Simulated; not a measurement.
# K3Ca3Se: one candidate of a structure search, part 2 of 2

Aim: relax a trial structure of K3Ca3Se and see where it ends.

DFT PBE, scalar-relativistic, plane waves, PAW.

## 4. Relaxation on the finer mesh

The end of the coarse run is made exact in the group found at a tolerance of 0.06 Å and reduced to its primitive cell.

input.yaml reads:

```yaml
crystal:
  lattice:
    - [7.0260029103, 0.0, 0.0]
    - [0.0, 7.0260029103, 0.0]
    - [0.0, 0.0, 7.0260029103]
  atoms:
    - { symbol: K, position: [0.5, 0.0, 0.0] }
    - { symbol: K, position: [0.0, 0.5, 0.0] }
    - { symbol: K, position: [0.0, 0.0, 0.5] }
    - { symbol: Ca, position: [0.0, 0.5, 0.5] }
    - { symbol: Ca, position: [0.5, 0.0, 0.5] }
    - { symbol: Ca, position: [0.5, 0.5, 0.0] }
    - { symbol: Se, position: [0.0, 0.0, 0.0] }
basis:
  ecutwfc: 420
kpoints:
  mp_grid: { grid: [6, 6, 6] }
hamiltonian:
  xc: pbe
scf:
  occupations: { method: gaussian, width: 0.1 }
output:
  forces: true
  stress: true
  eigenvalues: true
  write_density: true
  write_potential: true
  elf: true
  volumetric_format: npy
relax:
  adjacent_minimum: "off"
  f_tol: 0.01
  max_steps: 80
  cell: { stress_tol: 0.05 }
```

The run is started by

```bash
dft run input.yaml --threads 1 --pin off --max-ram 2048MiB --backend cpu --events-out ev --progress --plain --runs-dir out
```

The program printed, cut to the lines that bear on the results:

```text
Warning: RAYON_NUM_THREADS=1 ignored (pool sized by the plan → 1); use --threads N
[...]
Pseudopotentials: kind: paw
Pseudopotential: K, paw, valence charge 9, recommended cutoff 420 eV (normal), K.paw
Pseudopotential: Ca, paw, valence charge 10, recommended cutoff 420 eV (normal), Ca.paw
Pseudopotential: Se, paw, valence charge 16, recommended cutoff 420 eV (normal), Se.paw
Functional definition: PBE
[...]
Crystal: 7 atoms, lattice volume = 346.837 Å³
Basis set: ecut = 420 eV, 6763 PW (Γ), exchange–correlation on 96×96×96 points (8 copies of the dense FFT grid, shifted against one another)
Bands: 44, of which v1, the nominal top of the filled ones, is band 37 counted from 1 (36 counted from 0)
Symmetry: 48 space group operations
Space group: Pm-3m (ITA 221), of the structure as read, at distance tolerance 7.0e-5 Å
k-points: 20 of 216
[...]
--- Band table (eV; the first three rows and the last of 20) ---
[...]
--- Relaxed structure (3 steps of the walk, 3 accepted, 1 SCFs on fresh bases) ---
  F+E_penalty+E_count = -15530.91799533 eV   max|allowed force component| = 1.239e-29 eV/Å   (the final SCF, on the basis selected at the relaxed cell)
  cell:  # Å, volume = 364.3610 Å³
    - [7.142396923179546, 3.851859888774472e-34, 5.777789833161707e-34]
    - [3.851859888774472e-34, 7.142396923179546, 1.2839532962581572e-34]
    - [3.209883240645393e-34, 1.2839532962581572e-34, 7.142396923179546]
  atoms:
    - { symbol: K, position: [0.5, -1.5997565895785828e-46, 5.3348383613440225e-48] }
    - { symbol: K, position: [-3.4191075277383404e-46, 0.5, -3.20544671681357e-47] }
    - { symbol: K, position: [-3.9800406574453895e-46, -1.8490319902653314e-46, 0.5] }
    - { symbol: Ca, position: [8.568295652319359e-46, 0.5, 0.5] }
    - { symbol: Ca, position: [0.5, 9.369697422993403e-46, 0.5] }
    - { symbol: Ca, position: [0.5, 0.5, 3.027707863592439e-47] }
    - { symbol: Se, position: [3.682305612595686e-45, -9.34896645416008e-47, 3.027284375632788e-47] }
```

It took 69 s on 1 thread of Arm Neoverse V2, shared host; peak memory 0.63 GiB.

The steps of the relaxation:

```csv
step,E - E(step 1) (eV/cell),largest force component (eV/Å),pressure (GPa),volume (Å³)
1,0.0000,0.0000,0.37,346.84
2,-0.0094,0.0000,0.26,351.72
3,-0.0199,0.0000,0.02,364.36
4,-0.0203,0.0000,0.02,364.36
```

Step 1 is the start. Step 4 repeats the geometry before it on a plane-wave basis chosen anew for that cell, so its energy need not be comparable with the rows above.

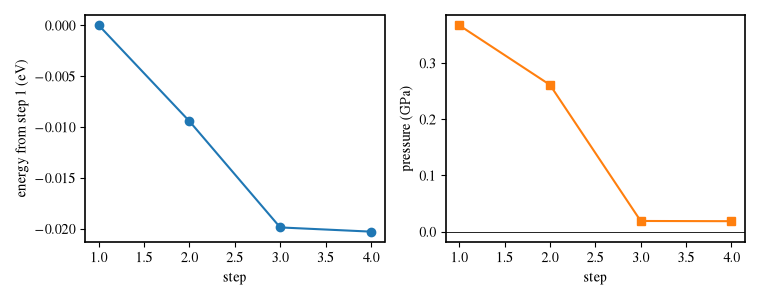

Energy and pressure along the relaxation.

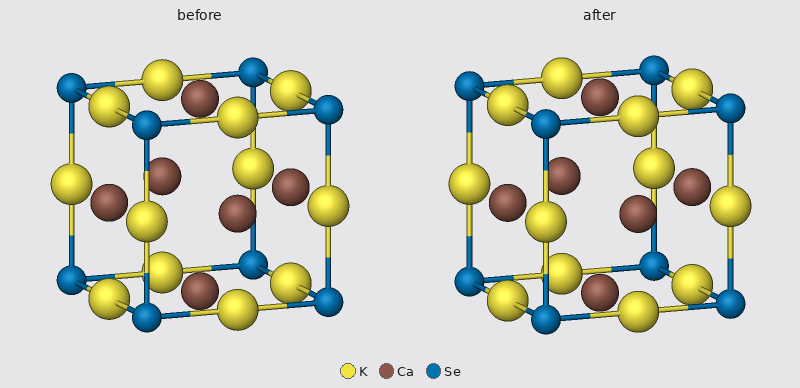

The structure before (left) and after (right) the relaxation, drawn at the same scale.

|  | before | after | change |
| --- | --- | --- | --- |
| a (Å) | 7.026 | 7.142 | +1.7 % |
| b (Å) | 7.026 | 7.142 | +1.7 % |
| c (Å) | 7.026 | 7.142 | +1.7 % |
| volume (Å³/atom) | 49.55 | 52.05 | +5.1 % |
| shortest distance (Å) | 3.513 | 3.571 | +1.7 % |
| space group (0.01 Å) | Pm-3m | Pm-3m | same |

Forces and stress were held to the start's 48 operations: a distortion of lower symmetry was not tested.

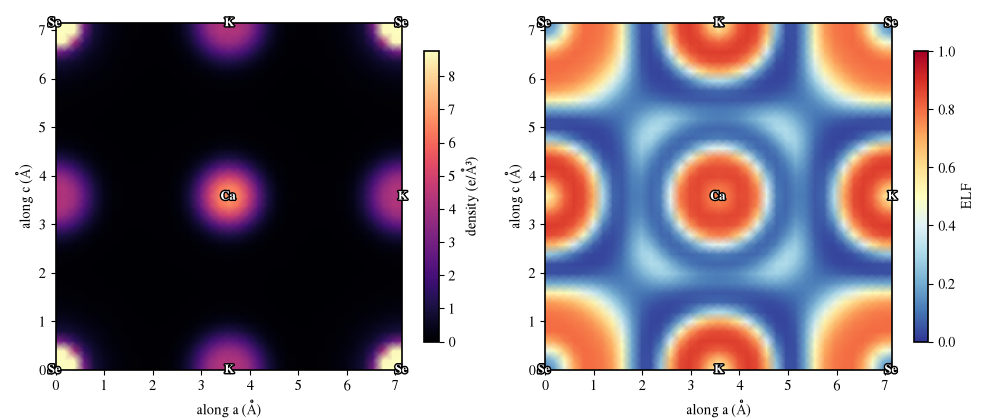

Density (left) and ELF (right) in a lattice plane of the grid's cell (edges 7.14 and 7.14 Å, at 0.000 of the third edge), which holds K and Ca and Se. Only atoms in the plane are labelled; the density scale stops at 8.75 e/Å³. Both are smooth fields of the valence electrons: close to the nuclei they are not physical.

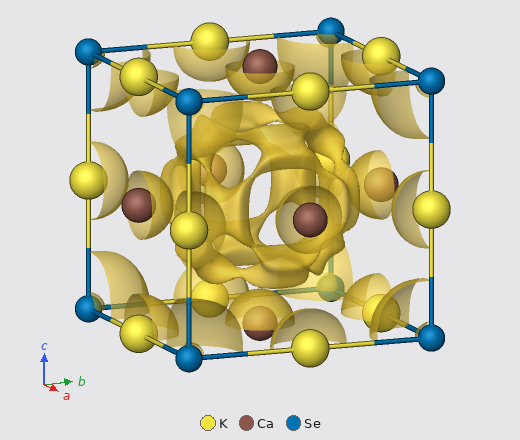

Surface of ELF = 0.52, drawn in one cell.

The highest ELF values outside the cores: 0.80 in the shell around Se, 0.9 Å from Se; 0.58 between the atoms, 2.4 Å from Ca.

## 5. A run with other settings

input.yaml reads:

```yaml
crystal:
  lattice:
    - [7.1423969232, 0.0, 0.0]
    - [0.0, 7.1423969232, 0.0]
    - [0.0, 0.0, 7.1423969232]
  atoms:
    - { symbol: K, position: [0.5, 0.0, 0.0] }
    - { symbol: K, position: [0.0, 0.5, 0.0] }
    - { symbol: K, position: [0.0, 0.0, 0.5] }
    - { symbol: Ca, position: [0.0, 0.5, 0.5] }
    - { symbol: Ca, position: [0.5, 0.0, 0.5] }
    - { symbol: Ca, position: [0.5, 0.5, 0.0] }
    - { symbol: Se, position: [0.0, 0.0, 0.0] }
basis:
  ecutwfc: 420
kpoints:
  mp_grid: { grid: [6, 6, 6] }
hamiltonian:
  xc: pbe
  hubbard: { sites: [{ species: Ca, l: f, u_eff: 30.0 }] }
scf:
  occupations: { method: gaussian, width: 0.1 }
  max_iter: 80
output:
  forces: true
  eigenvalues: true
  stress: true
```

The run is started by

```bash
dft run input.yaml --threads 1 --pin off --max-ram 2048MiB --backend cpu --events-out ev --progress --plain --runs-dir out
```

The program printed:

```text
Error: inconsistent input (hamiltonian.hubbard.sites[].l, hamiltonian.hubbard.sites[].shell): the file of Ca doesn't list 4f, and it can't be added: PBE doesn't bind the shell 4f of the free atom, whose level lies at +0.99 eV. Type an atom or ion with it (hamiltonian.pseudopotentials.projection_atoms), take another file or name another shell
```

It took 0.12 s on 1 thread of Arm Neoverse V2, shared host; peak memory 0.078 GiB.

## 6. Diagnosis

Nothing was computed: the input was turned down at the start. It says: «inconsistent input (hamiltonian.hubbard.sites[].l, hamiltonian.hubbard.sites[].shell): the file of Ca doesn't list 4f, and it can't be added: PBE doesn't bind the shell 4f of the free atom, whose level lies at +0.99 eV ...»

The suspect setting: hamiltonian.hubbard.sites is [{species: Ca, l: f, u_eff: 30.0}]. The Hubbard term names a species or shell that the system's potentials don't have.

What to do: delete hamiltonian.hubbard.sites.

## 7. What came out

This closing draws on all 2 parts. Changes of volume or cell count from the first structure of part 1.

| quantity | value |
| --- | --- |
| symmetry at the end (tolerance 0.05 Å) | space group Pm-3m (No. 221) |
| conventional cell | a = 7.142 Å, b = 7.142 Å, c = 7.142 Å, α = 90.00°, β = 90.00°, γ = 90.00° |
| volume | 52.05 Å³/atom |
| energy over the elements | +0.30 eV/atom |
| gap on the mesh | none (metal) |

What this shows: The space group Pm-3m (No. 221) is kept, and the volume per atom grows by 66.0 % from the first guess. With a positive formation energy it can't be a ground state. No finished test with a distortion of lower symmetry is shown, so the end may be a saddle point. The final runs have no spin polarisation, so no magnetic state was tried and one may lie lower.
